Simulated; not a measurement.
Single-point calculation of TaC

TaC (Fm-3m, 2 atoms in the cell), computed with DFT PBE, scalar-relativistic, plane waves, PAW, no spin polarisation.

The structure derives from a Materials Project entry. Figures and captions count atoms from 1; the log counts them from 0 in places.

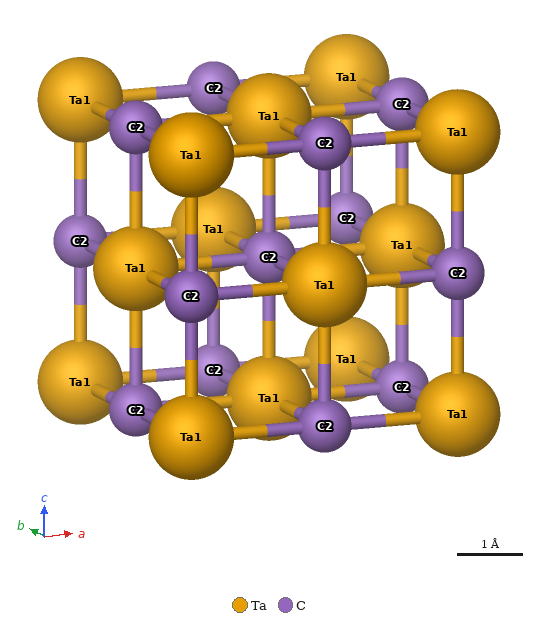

*The structure (ball-and-stick view of the cell 4 times as large as that of the calculation, set on its symmetry axes, seen slightly off an axis; atoms are numbered from 1 in the order of the input). An atom can appear more than once, as a periodic image.*

## The input
```yaml
crystal:
  lattice:
    - [0.0, 2.233897694, 2.233897694]
    - [2.233897694, 0.0, 2.233897694]
    - [2.233897694, 2.233897694, 0.0]
  atoms:
    - { symbol: Ta, position: [0.0, 0.0, 0.0] }
    - { symbol: C, position: [0.5, 0.5, 0.5] }
basis:
  ecutwfc: 420
kpoints:
  mp_grid: { grid: [8, 8, 8] }
hamiltonian:
  xc: pbe
scf:
  occupations: { method: gaussian, width: 0.1 }
output:
  forces: true
  stress: true
  eigenvalues: true
```

Run on 4 threads of Arm Neoverse V2, 24 GiB of memory available, shared host.

Launched with:
```bash
dft run input.yaml --threads 4 --pin off --max-ram 10240MiB --backend cpu --events-out ev --progress --plain --runs-dir out
```

## Log
```
Engine: dft, aarch64-unknown-linux-gnu
Pseudopotentials: kind: paw
Pseudopotential: Ta, paw, valence charge 13, recommended cutoff 420 eV (normal), Ta.paw
Pseudopotential: C, paw, valence charge 4, recommended cutoff 420 eV (normal), C.paw
Functional definition: PBE
  parameter kappa = 0.804
  parameter beta = 0.06672455060314922
  exchange = pbe_x(kappa = kappa, mu = beta*pi^2/3)
  correlation = pbe_c(beta = beta)
Crystal: 2 atoms, lattice volume = 22.296 Å³
Basis set: ecut = 420 eV, 411 PW (Γ), exchange–correlation on 48×48×48 points (8 copies of the dense FFT grid, shifted against one another)
Bands: 13, of which v1, the nominal top of the filled ones, is band 9 counted from 1 (8 counted from 0)
Symmetry: 48 space group operations
Space group: Fm-3m (ITA 225), of the structure as read, at distance tolerance 2.8e-5 Å
k-points: 29 of 512
Non-local potential: Ta, projectors of the file, l = 0: 3, l = 1: 2, l = 2: 2, l = 3: 1
Non-local potential: C, projectors of the file, l = 0: 2, l = 1: 2, l = 2: 1
PAW form: soft (Blöchl's): semilocal exchange-correlation on the pseudo side does not see the compensation charge
PAW one-centre angular grid: Ta, 590 points (default); XC on 64 Gauss nodes
PAW one-centre angular grid: C, 110 points (default); XC on 64 Gauss nodes
Initial density: superposition of atomic densities (neutral atoms: chi_scale 0, normalization atom), corrected by the library's trained network
Initial wavefunctions: pseudopotential atomic-orbital guess
Functional: x = pbe(κ = 0.804, μ = 0.2195149727645171), c = pbe(β = 0.06672455060314922)
SCF iter   1: F=—  HF=-10184.383149 eV  |F-HF|=—  |Δ(HF+E_count)|=         —  Δρ=2.17e-3  dr2=1.01e-3  ethr=1.77e-3  ⟨swp⟩=5.4  Hψ=1950  notcnv=0
preconditioner: auto → none  [insulator: Δε(μ)=0.355 eV  Ē_g=10.268 eV  σ=0.100 eV  W_gap=0.79  n_scr=8 (ndim 8)  ℏωp=23.6 eV  f_vac=0.000  D(μ)=1.01/eV (n_scr^D=14)  ε∞_Penn≈6.3]
SCF iter   2: F=—  HF=-10184.383087 eV  |F-HF|=—  |Δ(HF+E_count)|=   6.18e-5  Δρ=1.05e-3  dr2=1.81e-4  ethr=5.95e-6  ⟨swp⟩=2.4  Hψ=774  notcnv=0
SCF iter   3: F=—  HF=-10184.383122 eV  |F-HF|=—  |Δ(HF+E_count)|=   3.45e-5  Δρ=1.19e-4  dr2=1.49e-6  ethr=1.06e-6  ⟨swp⟩=2.1  Hψ=479  notcnv=0
SCF iter   4: F=—  HF=-10184.383114 eV  |F-HF|=—  |Δ(HF+E_count)|=   7.89e-6  Δρ=2.85e-5  dr2=4.65e-8  ethr=8.79e-9  ⟨swp⟩=2.1  Hψ=619  notcnv=0
iter 5 did not close the SCF: its close was put off for the readings that it lacked (scf_convergence_deferred on its scf_iter line)
SCF iter   5: F=-10184.383114 eV  HF=-10184.383114 eV  |F-HF|=1.86e-9  |Δ(HF+E_count)|=   6.30e-8  Δρ=6.57e-6  dr2=2.59e-9  ethr=2.74e-10  ⟨swp⟩=2.0  Hψ=475  notcnv=0
SCF iter   6: F=-10184.383114 eV  HF=-10184.383114 eV  |F-HF|=1.82e-12  |Δ(HF+E_count)|=   2.33e-9  Δρ=2.38e-7  dr2=4.99e-12  ethr=1.53e-11  ⟨swp⟩=2.8  Hψ=1226  notcnv=0
SCF 1 converged in 6 iterations: F = -10184.383114 eV  dr2 = 4.99e-12
  greatest PAW one-centre occupation: 0.999 electrons in one spin orbital (limit 2), on the Ta atom at site 0 (counted from 0), in its partial waves of l = 0
SCF converged after 6 iterations
Free energy (F): -10184.383114 eV
Harris-Foulkes:  -10184.383114 eV  (|F-HF|=1.82e-12)
Internal energy: -10184.377999 eV  (E = F + TS)
E sigma→0 (E₀):  -10184.380557 eV
Entropy (-TS):   -0.005115 eV (-2.557 meV/atom)
Fermi energy:    20.038584 eV
--- Per-component energies (eV) ---
  E_band       = -67.243308
  E_kinetic    = 456.549802
  E_local      = -557.708115  (includes V_loc(G=0)·N_el)
  E_nonlocal   = 40.885619
  E_hartree    = 189.275562
  E_xc         = -268.015844
  E_vxc        = -265.632748  (∫ρ·V_xc dr)
  E_paw        = -8495.863196  (= ΣΔE_a)
  E_vpaw       = -119.889139  (= ΣTr[D̂ρ^β])
  E_aug_tail   = 0.000158  (compensation charges beyond the density's cutoff)
  E_ewald      = -1549.501986
  E_smearing   = -0.005115  (= −TS)
  E_closure    = -0.000000  (closes the sum)
  Σ components = -10184.383114   (vs F -10184.383114, Δ=0.00e0)
--- Forces (eV/Å), atoms counted from 1 ---
  atom   1  Ta    -0.00000000     0.00000000     0.00000000
  atom   2  C      0.00000000    -0.00000000     0.00000000
  max |Σ_I F_I| component: 4.60e-30 eV/Å
--- Stress (GPa, compression-positive) ---
        1.749609       0.000000      -0.000000
       -0.000000       1.749609      -0.000000
        0.000000       0.000000       1.749609
  P = ⅓ Tr σ = 1.7496 GPa (17.496 kbar)
--- Band table (eV; the first three rows and the last of 29) ---
  k-point 0: bands = ["-48.9386", "-15.2087", "-15.2087", "-15.2087", "5.1015", "18.5236", "18.5236", "18.5236", "19.3570", "19.3570", "19.3570", "20.4926", "20.4926"]
  k-point 1: bands = ["-48.9321", "-15.3156", "-15.2195", "-15.2195", "5.5267", "16.8930", "17.3980", "17.3980", "19.1816", "19.1816", "20.1341", "22.6466", "22.6466"]
  k-point 2: bands = ["-48.9164", "-15.5656", "-15.2454", "-15.2454", "6.6802", "14.6369", "15.7748", "15.7748", "20.2688", "20.2688", "20.8519", "25.5548", "25.5548"]
  k-point 28: bands = ["-48.8792", "-15.6403", "-15.6403", "-15.4609", "8.0606", "14.5849", "14.8645", "14.8645", "21.4365", "21.4365", "23.9031", "24.7541", "26.1322"]
```

## Results in brief

- outcome: converged
- space group (tolerance 0.01 Å): Fm-3m (225)
- electrons treated: 17
- free energy: −10184.3831 eV
- Fermi energy: 20.039 eV
- gap on the k-point mesh: none (metallic)
- pressure: 1.75 GPa
- largest force (length of the vector): under 0.001 eV/Å
- peak memory: 0.27 GiB

Spin–orbit coupling is left out, which matters for Ta.
